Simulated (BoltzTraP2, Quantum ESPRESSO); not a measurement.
## Strain and the band edges of BN

Wanted: volume and shear deformation potentials of BN, with elastic constants from the same runs.

Calculated with Quantum ESPRESSO 7.5; DFT LDA, scalar-relativistic, plane waves, PseudoDojo norm-conserving pseudopotentials.

### 1. Set-up

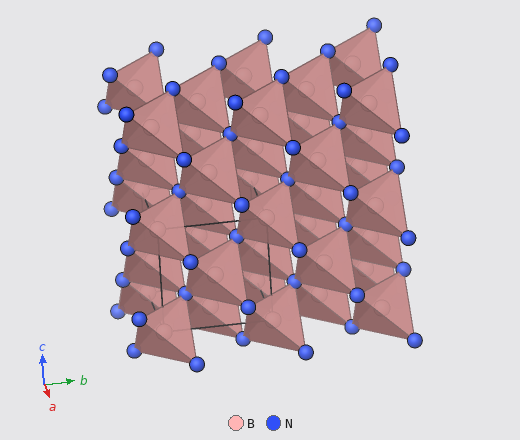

The starting structure, seen slightly off an axis (boron pink, nitrogen blue). 1×2×2 cells are drawn. This picture shows the conventional cell, with its axes. Some periodic images of atoms are drawn too.

### 2. Ground state

The self-consistent density of the unstrained cell, on which its band runs build.

scf.in reads:

```
&control
   calculation = 'scf'
   prefix = 'x'
   outdir = './tmp'
   pseudo_dir = './pseudo'
   tprnfor = .true.
   tstress = .true.
/
&system
   ibrav = 0
   nat = 2
   ntyp = 2
   ecutwfc = 84.0
   occupations = 'fixed'
   nbnd = 6
/
&electrons
   conv_thr = 1.0d-12
   mixing_beta = 0.7
   electron_maxstep = 100
/
ATOMIC_SPECIES
 B      10.8100  B.upf
 N      14.0070  N.upf
CELL_PARAMETERS angstrom
     0.000000000    1.813001000    1.813001000
     1.813001000    0.000000000    1.813001000
     1.813001000    1.813001000    0.000000000
ATOMIC_POSITIONS crystal
 B      0.000000000   0.000000000   0.000000000
 N      0.250000000   0.250000000   0.250000000
K_POINTS automatic
 12 12 12 0 0 0
```

On the command line:

```
> OMP_NUM_THREADS=1 mpirun -n 8 pw.x -nk 8 -in scf.in > scf.out
```

Output:

```text
Program PWSCF v.7.5

     This program is part of the open-source Quantum ESPRESSO suite
     for quantum simulation of materials; please cite
         "P. Giannozzi et al., J. Phys.:Condens. Matter 21 395502 (2009);
         "P. Giannozzi et al., J. Phys.:Condens. Matter 29 465901 (2017);
         "P. Giannozzi et al., J. Chem. Phys. 152 154105 (2020);
     in publications or presentations arising from this work. More details at

     Message from routine setup:
[...]
Total force =     0.000000     Total SCF correction =     0.000000

     Computing stress (Cartesian axis) and pressure

          total   stress  (Ry/bohr**3)                   (kbar)     P=     -138.99
[...]
-0.00000000  -0.00094486  -0.00000000           -0.00     -138.99       -0.00
  -0.00000000  -0.00000000  -0.00094486           -0.00       -0.00     -138.99

     Writing all to output data dir ./tmp/x.save/ :
     XML data file, charge density, pseudopotentials, collected wavefunctions

   JOB DONE.
[key lines of the parts left out:]
!    total energy              =     -26.85055955 Ry
convergence has been achieved in  17 iterations
```

The job ended after 2.2 s (8 MPI ranks of Arm Neoverse V2, shared host; peak memory 0.08 GiB).

This step gave:

- free energy: -365.3205 eV
- energy per atom: -182.6602 eV
- volume per atom: 5.959 Å³
- pressure: -13.90 GPa
- gap on the ground-state mesh: 4.407 eV

At this level the gap is 4.41 eV on the k-mesh of the self-consistent run, which can miss the band edges.

### 3. Curvature at the band edges

The curvature is taken from levels at small steps around each extremum, in 13 directions and at two step lengths.

bands.in reads:

```
&control
  verbosity = 'high'
   calculation = 'bands'
   prefix = 'x'
   outdir = './tmp'
   pseudo_dir = './pseudo'
/
&system
  nbnd = 12
   ibrav = 0
   nat = 2
   ntyp = 2
   ecutwfc = 84.0
   occupations = 'fixed'
/
&electrons
  diago_full_acc = .true.
  diago_thr_init = 1.0d-9
   conv_thr = 1.0d-12
   mixing_beta = 0.7
   electron_maxstep = 100
/
ATOMIC_SPECIES
 B      10.8100  B.upf
 N      14.0070  N.upf
CELL_PARAMETERS angstrom
     0.000000000    1.813001000    1.813001000
     1.813001000    0.000000000    1.813001000
     1.813001000    1.813001000    0.000000000
ATOMIC_POSITIONS crystal
 B      0.000000000   0.000000000   0.000000000
 N      0.250000000   0.250000000   0.250000000
K_POINTS crystal
 106
   0.000000000 -0.500000000 -0.500000000 1
   0.000000000 -0.488458077 -0.488458077 1
   0.011541923 -0.500000000 -0.488458077 1
   0.011541923 -0.488458077 -0.500000000 1
   0.008161372 -0.491838628 -0.483677256 1
  -0.008161372 -0.491838628 -0.500000000 1
   0.008161372 -0.483677256 -0.491838628 1
  -0.008161372 -0.500000000 -0.491838628 1
      [... 98 more points cut here ...]
```

On the command line:

```
> OMP_NUM_THREADS=1 mpirun -n 8 pw.x -nk 8 -in bands.in > bands.out
```

Output:

```text
[banner, memory and clock lines left out]
Program PWSCF v.7.5

     Atomic positions and unit cell read from directory:
     ./tmp/x.save/

     Message from routine setup:
     using ibrav=0 with symmetry is DISCOURAGED, use correct ibrav instead

     G-vector sticks info

     bravais-lattice index     =            0
     lattice parameter (alat)  =       4.8452  a.u.
     unit-cell volume          =      80.4305 (a.u.)^3
     number of atoms/cell      =            2
     number of atomic types    =            2
     number of electrons       =         8.00
[...]
31.0728  37.5223  44.2423  44.2423

          k =-0.7071 0.0163-0.0000 (  1034 PWs)   bands (ev):

    -3.5795   1.9435   5.8667   5.8691  15.1906  19.9791  28.2977  28.3093
    31.0728  37.5088  44.1847  44.2217

          k =-0.7071 0.0000 0.0163 (  1034 PWs)   bands (ev):

    -3.5795   1.9435   5.8667   5.8691  15.1906  19.9791  28.2977  28.3093
    31.0728  37.5088  44.1847  44.2217

     [... levels at further points cut ...]
          k = 0.0071-0.0071-0.0071 (  1046 PWs)   bands (ev):

    -9.1917  10.7496  10.7609  10.7609  19.4697  19.4699  19.4699  21.0658
    35.0643  38.5037  38.5037  38.8688

     XML data file, pseudopotentials, collected wavefunctions
```

It took 2.2 s on 8 MPI ranks; peak memory 0.08 GiB; 17 s of CPU time.

Numbers from this step:

| Quantity | Value |
| --- | --- |
| gap | 4.407 eV |
| least direct gap at the extrema | 8.702 eV |

Principal masses from central differences at 0.008 and 0.03 1/Å; none where several bands meet, where no mass tensor could be fitted or where the gap at the point is too small for a parabola; 0.04 and 0.08 1/Å away from Γ, where the plane-wave count jumps with k. Band extrema:

```csv
band,point,k1,k2,k3,valleys in the zone,degeneracy,E - E_VBM (eV),direct gap there (eV),m1 (m_e),m2 (m_e),m3 (m_e),DOS mass of one valley (m_e),conductivity mass (m_e),non-parabolicity (1/eV)
conduction,X,0,-0.5,-0.5,3,1,4.407,9.293,0.301,0.301,0.911,0.436,0.388,-
valence,Γ,0,0,0,1,3,0,8.702,-,-,-,-,-,-
```

The refined gap is 4.407 eV, within a few meV of the value on the ground-state mesh. The valence top is threefold here, which spin–orbit coupling would split.

### 4. Ground state of the strained cell: uniform, +1 %

Uniform scaling of the cell gives the volume potentials and the stiffness against it.

The cell differs from the one that the last finished run ended in (a 2.564 → 2.590 Å, b 2.564 → 2.590 Å, c 2.564 → 2.590 Å).

scf.in: that of step 2 with these lines changed.

```diff
@@ -17,3 +17,3 @@
 &electrons
-   conv_thr = 1.0d-12
+   conv_thr = 1.0d-10
    mixing_beta = 0.7
@@ -25,5 +25,5 @@
 CELL_PARAMETERS angstrom
-     0.000000000    1.813001000    1.813001000
-     1.813001000    0.000000000    1.813001000
-     1.813001000    1.813001000    0.000000000
+     0.000000000    1.831131010    1.831131010
+     1.831131010    0.000000000    1.831131010
+     1.831131010    1.831131010    0.000000000
 ATOMIC_POSITIONS crystal
@@ -32,2 +32,2 @@
 K_POINTS automatic
- 12 12 12 0 0 0
+ 8 8 8 0 0 0
```

On the command line:

```
> OMP_NUM_THREADS=1 mpirun -n 8 pw.x -nk 8 -in scf.in > scf.out
```

Output:

```text
[banner, memory and clock lines left out]
Program PWSCF v.7.5

     Message from routine setup:
     using ibrav=0 with symmetry is DISCOURAGED, use correct ibrav instead

     G-vector sticks info

     bravais-lattice index     =            0
     lattice parameter (alat)  =       4.8937  a.u.
     unit-cell volume          =      82.8676 (a.u.)^3
     number of atoms/cell      =            2
     number of atomic types    =            2
     number of electrons       =         8.00
[...]
atom    2 type  2   force =     0.00000000    0.00000000    0.00000000

     Total force =     0.000000     Total SCF correction =     0.000000

     Computing stress (Cartesian axis) and pressure

          total   stress  (Ry/bohr**3)                   (kbar)     P=     -237.40
[...]
0.00000000  -0.00161381  -0.00000000            0.00     -237.40       -0.00
   0.00000000  -0.00000000  -0.00161381            0.00       -0.00     -237.40

     XML data file, charge density, pseudopotentials, collected wavefunctions
[key lines of the parts left out:]
!    total energy              =     -26.84740748 Ry
convergence has been achieved in  14 iterations
```

Run time: 1.4 s. Hardware: 8 MPI ranks; peak memory 0.21 GiB; 10 s of CPU time.

A gap read on the k-mesh alone can miss the band edges.

### 5. Strained cell: uniform, +1 %

The levels at the band extrema in this cell.

bands.in reads:

```
&control
  verbosity = 'high'
   calculation = 'bands'
   prefix = 'x'
   outdir = './tmp'
   pseudo_dir = './pseudo'
/
&system
  nbnd = 12
   ibrav = 0
   nat = 2
   ntyp = 2
   ecutwfc = 84.0
   occupations = 'fixed'
/
&electrons
  diago_full_acc = .true.
  diago_thr_init = 1.0d-9
   conv_thr = 1.0d-10
   mixing_beta = 0.7
   electron_maxstep = 100
/
ATOMIC_SPECIES
 B      10.8100  B.upf
 N      14.0070  N.upf
CELL_PARAMETERS angstrom
     0.000000000    1.831131010    1.831131010
     1.831131010    0.000000000    1.831131010
     1.831131010    1.831131010    0.000000000
ATOMIC_POSITIONS crystal
 B      0.000000000   0.000000000   0.000000000
 N      0.250000000   0.250000000   0.250000000
K_POINTS crystal
 4
   0.000000000  0.500000000  0.500000000 1
   0.500000000  0.000000000  0.500000000 1
   0.500000000  0.500000000  0.000000000 1
   0.000000000  0.000000000  0.000000000 1
```

On the command line:

```
> OMP_NUM_THREADS=1 mpirun -n 8 pw.x -nk 8 -in bands.in > bands.out
```

Output:

```text
[banner, memory and clock lines left out]
Program PWSCF v.7.5

     Atomic positions and unit cell read from directory:
     ./tmp/x.save/

     Message from routine setup:
     using ibrav=0 with symmetry is DISCOURAGED, use correct ibrav instead

     Message from routine divide_et_impera:
     suboptimal parallelization: some nodes have no k-points

     G-vector sticks info

     bravais-lattice index     =            0
     lattice parameter (alat)  =       4.8937  a.u.
     unit-cell volume          =      82.8676 (a.u.)^3
     number of atoms/cell      =            2
[...]
-3.8961   1.6629   5.5543   5.5543  14.6622  19.3204  27.4002  27.4002
    30.1233  36.4287  43.2173  43.2173

          k = 0.0000 0.7071 0.0000 (  1090 PWs)   bands (ev):

    -3.8961   1.6629   5.5543   5.5543  14.6622  19.3204  27.4002  27.4002
    30.1233  36.4287  43.2173  43.2173

          k = 0.0000 0.0000 0.7071 (  1090 PWs)   bands (ev):

    -3.8961   1.6629   5.5543   5.5543  14.6622  19.3204  27.4002  27.4002
    30.1233  36.4287  43.2173  43.2173

          k = 0.0000 0.0000 0.0000 (  1067 PWs)   bands (ev):

    -9.3293  10.2971  10.2971  10.2971  18.8554  18.8554  18.8554  20.1141
    34.0473  37.9662  37.9662  38.0286

     XML data file, pseudopotentials, collected wavefunctions
```

The job ended after 0.88 s (8 MPI ranks; peak memory 0.21 GiB; 6.2 s of CPU time).

From the highest filled level of the list; bands 1 to 4 are filled. Levels at the listed points:

```csv
k1,k2,k3,band 2 (eV),band 3 (eV),band 4 (eV),band 5 (eV),band 6 (eV),band 7 (eV)
0,0.5,0.5,-8.634,-4.743,-4.743,4.365,9.023,17.1
0.5,0,0.5,-8.634,-4.743,-4.743,4.365,9.023,17.1
0.5,0.5,0,-8.634,-4.743,-4.743,4.365,9.023,17.1
0,0,0,0,0,0,8.558,8.558,8.558
```

### 6. Ground state of the strained cell: uniform, -1 %

The opposite sign, so that central differences cancel the even orders.

The cell differs from the one that the last finished run ended in (a 2.590 → 2.538 Å, b 2.590 → 2.538 Å, c 2.590 → 2.538 Å).

scf.in: that of step 4 with these lines changed.

```diff
@@ -25,5 +25,5 @@
 CELL_PARAMETERS angstrom
-     0.000000000    1.831131010    1.831131010
-     1.831131010    0.000000000    1.831131010
-     1.831131010    1.831131010    0.000000000
+     0.000000000    1.794870990    1.794870990
+     1.794870990    0.000000000    1.794870990
+     1.794870990    1.794870990    0.000000000
 ATOMIC_POSITIONS crystal
```

On the command line:

```
> OMP_NUM_THREADS=1 mpirun -n 8 pw.x -nk 8 -in scf.in > scf.out
```

Output:

```text
[banner, memory and clock lines left out]
Program PWSCF v.7.5

     Message from routine setup:
     using ibrav=0 with symmetry is DISCOURAGED, use correct ibrav instead

     G-vector sticks info

     bravais-lattice index     =            0
     lattice parameter (alat)  =       4.7968  a.u.
     unit-cell volume          =      78.0416 (a.u.)^3
     number of atoms/cell      =            2
     number of atomic types    =            2
     number of electrons       =         8.00
[...]
atom    2 type  2   force =     0.00000000   -0.00000000    0.00000000

     Total force =     0.000000     Total SCF correction =     0.000000

     Computing stress (Cartesian axis) and pressure

          total   stress  (Ry/bohr**3)                   (kbar)     P=      -27.59
[...]
0.00000000  -0.00018758   0.00000000            0.00      -27.59        0.00
   0.00000000   0.00000000  -0.00018758            0.00        0.00      -27.59

     XML data file, charge density, pseudopotentials, collected wavefunctions
[key lines of the parts left out:]
!    total energy              =     -26.85191056 Ry
convergence has been achieved in  14 iterations
```

Run time: 1.3 s. Hardware: 8 MPI ranks; peak memory 0.21 GiB; 9.9 s of CPU time.

The run ends at a pressure of -2.76 GPa.

### 7. Strained cell: uniform, -1 %

bands.in: that of step 5 with these lines changed.

```diff
@@ -26,5 +26,5 @@
 CELL_PARAMETERS angstrom
-     0.000000000    1.831131010    1.831131010
-     1.831131010    0.000000000    1.831131010
-     1.831131010    1.831131010    0.000000000
+     0.000000000    1.794870990    1.794870990
+     1.794870990    0.000000000    1.794870990
+     1.794870990    1.794870990    0.000000000
 ATOMIC_POSITIONS crystal
```

On the command line:

```
> OMP_NUM_THREADS=1 mpirun -n 8 pw.x -nk 8 -in bands.in > bands.out
```

Output:

```text
[banner, memory and clock lines left out]
Program PWSCF v.7.5

     Atomic positions and unit cell read from directory:
     ./tmp/x.save/

     Message from routine setup:
     using ibrav=0 with symmetry is DISCOURAGED, use correct ibrav instead

     Message from routine divide_et_impera:
     suboptimal parallelization: some nodes have no k-points

     G-vector sticks info

     bravais-lattice index     =            0
     lattice parameter (alat)  =       4.7968  a.u.
     unit-cell volume          =      78.0416 (a.u.)^3
     number of atoms/cell      =            2
[...]
-3.2552   2.2267   6.2111   6.2111  15.6951  20.6254  29.2540  29.2540
    32.0771  38.6509  45.2703  45.2703

          k = 0.0000 0.7071 0.0000 (   998 PWs)   bands (ev):

    -3.2552   2.2267   6.2111   6.2111  15.6951  20.6254  29.2540  29.2540
    32.0771  38.6509  45.2703  45.2703

          k = 0.0000 0.0000 0.7071 (   998 PWs)   bands (ev):

    -3.2552   2.2267   6.2111   6.2111  15.6951  20.6254  29.2540  29.2540
    32.0771  38.6509  45.2703  45.2703

          k = 0.0000 0.0000 0.0000 (   965 PWs)   bands (ev):

    -9.0532  11.2476  11.2476  11.2476  20.0951  20.0951  20.0951  22.0325
    36.1195  39.6900  39.6900  39.7470

     XML data file, pseudopotentials, collected wavefunctions
```

Run time: 0.84 s. Hardware: 8 MPI ranks; peak memory 0.21 GiB; 5.9 s of CPU time.

From the highest filled level of the list; bands 1 to 4 are filled. Levels at the listed points:

```csv
k1,k2,k3,band 2 (eV),band 3 (eV),band 4 (eV),band 5 (eV),band 6 (eV),band 7 (eV)
0,0.5,0.5,-9.021,-5.037,-5.037,4.448,9.378,18.01
0.5,0,0.5,-9.021,-5.037,-5.037,4.448,9.378,18.01
0.5,0.5,0,-9.021,-5.037,-5.037,4.448,9.378,18.01
0,0,0,0,0,0,8.848,8.848,8.848
```

### 8. Ground state of the strained cell: along z, +1 %

A stretch along z lowers the symmetry: it can split degenerate edges and shift valleys on the z axis against those on x and y.

The cell differs from the one that the last finished run ended in (a 2.538 → 2.577 Å, b 2.538 → 2.577 Å, c 2.538 → 2.564 Å, γ 60.0 → 59.7°).

scf.in: that of step 6 with these lines changed.

```diff
@@ -25,5 +25,5 @@
 CELL_PARAMETERS angstrom
-     0.000000000    1.794870990    1.794870990
-     1.794870990    0.000000000    1.794870990
-     1.794870990    1.794870990    0.000000000
+     0.000000000    1.813001000    1.831131010
+     1.813001000    0.000000000    1.831131010
+     1.813001000    1.813001000    0.000000000
 ATOMIC_POSITIONS crystal
```

On the command line:

```
> OMP_NUM_THREADS=1 mpirun -n 8 pw.x -nk 8 -in scf.in > scf.out
```

Output:

```text
[banner, memory and clock lines left out]
Program PWSCF v.7.5

     Message from routine setup:
     using ibrav=0 with symmetry is DISCOURAGED, use correct ibrav instead

     G-vector sticks info

     bravais-lattice index     =            0
     lattice parameter (alat)  =       4.8695  a.u.
     unit-cell volume          =      81.2348 (a.u.)^3
     number of atoms/cell      =            2
     number of atomic types    =            2
     number of electrons       =         8.00
[...]
atom    2 type  2   force =     0.00000000    0.00000000    0.00000000

     Total force =     0.000000     Total SCF correction =     0.000000

     Computing stress (Cartesian axis) and pressure

          total   stress  (Ry/bohr**3)                   (kbar)     P=     -173.05
[...]
0.00000000  -0.00103808  -0.00000000            0.00     -152.71       -0.00
  -0.00000000  -0.00000000  -0.00145301           -0.00       -0.00     -213.75

     XML data file, charge density, pseudopotentials, collected wavefunctions
[key lines of the parts left out:]
!    total energy              =     -26.84957733 Ry
convergence has been achieved in  13 iterations
```

The job ended after 1.9 s (8 MPI ranks; peak memory 0.21 GiB; 14 s of CPU time).

The run ends at a pressure of -17.31 GPa.

### 9. Strained cell: along z, +1 %

bands.in: that of step 7 with these lines changed.

```diff
@@ -26,5 +26,5 @@
 CELL_PARAMETERS angstrom
-     0.000000000    1.794870990    1.794870990
-     1.794870990    0.000000000    1.794870990
-     1.794870990    1.794870990    0.000000000
+     0.000000000    1.813001000    1.831131010
+     1.813001000    0.000000000    1.831131010
+     1.813001000    1.813001000    0.000000000
 ATOMIC_POSITIONS crystal
```

On the command line:

```
> OMP_NUM_THREADS=1 mpirun -n 8 pw.x -nk 8 -in bands.in > bands.out
```

Output:

```text
[banner, memory and clock lines left out]
Program PWSCF v.7.5

     Atomic positions and unit cell read from directory:
     ./tmp/x.save/

     Message from routine setup:
     using ibrav=0 with symmetry is DISCOURAGED, use correct ibrav instead

     Message from routine divide_et_impera:
     suboptimal parallelization: some nodes have no k-points

     G-vector sticks info

     bravais-lattice index     =            0
     lattice parameter (alat)  =       4.8695  a.u.
     unit-cell volume          =      81.2348 (a.u.)^3
     number of atoms/cell      =            2
[...]
-3.6484   1.8951   5.7244   5.7263  14.9436  19.6717  27.9356  28.0853
    30.8238  37.1646  43.7063  43.9709

          k = 0.0000 0.7107 0.0000 (  1046 PWs)   bands (ev):

    -3.6484   1.8951   5.7244   5.7263  14.9436  19.6717  27.9356  28.0853
    30.8238  37.1646  43.7063  43.9709

          k = 0.0000 0.0000 0.7036 (  1050 PWs)   bands (ev):

    -3.7620   1.7519   5.8576   5.8576  15.1148  19.9033  27.9880  27.9880
    30.6245  37.1143  43.9955  43.9955

          k = 0.0000 0.0000 0.0000 (  1055 PWs)   bands (ev):

    -9.2393  10.5409  10.6404  10.6404  19.2384  19.2384  19.3090  20.7405
    34.7259  38.2555  38.2563  38.7619

     XML data file, pseudopotentials, collected wavefunctions
```

Run time: 0.86 s. Hardware: 8 MPI ranks; peak memory 0.21 GiB; 6 s of CPU time.

From the highest filled level of the list; bands 1 to 4 are filled. Levels at the listed points:

```csv
k1,k2,k3,band 2 (eV),band 3 (eV),band 4 (eV),band 5 (eV),band 6 (eV),band 7 (eV)
0,0.5,0.5,-8.745,-4.916,-4.914,4.303,9.031,17.3
0.5,0,0.5,-8.745,-4.916,-4.914,4.303,9.031,17.3
0.5,0.5,0,-8.888,-4.783,-4.783,4.474,9.263,17.35
0,0,0,-0.0995,0,0,8.598,8.598,8.669
```

[end of part 1 of 2]

[Launcher and loader lines and one remark on files are left out of these logs.]

[Logs are printed without paths, hosts, clocks, repeated set-up lines and the standing remarks that a program may print on its own settings, such as how far it seeks lower states.]

[Hosts, paths, dates, database ids (printed as entryN), source tags and the programs' standing remarks are cut or masked in the printed files.]
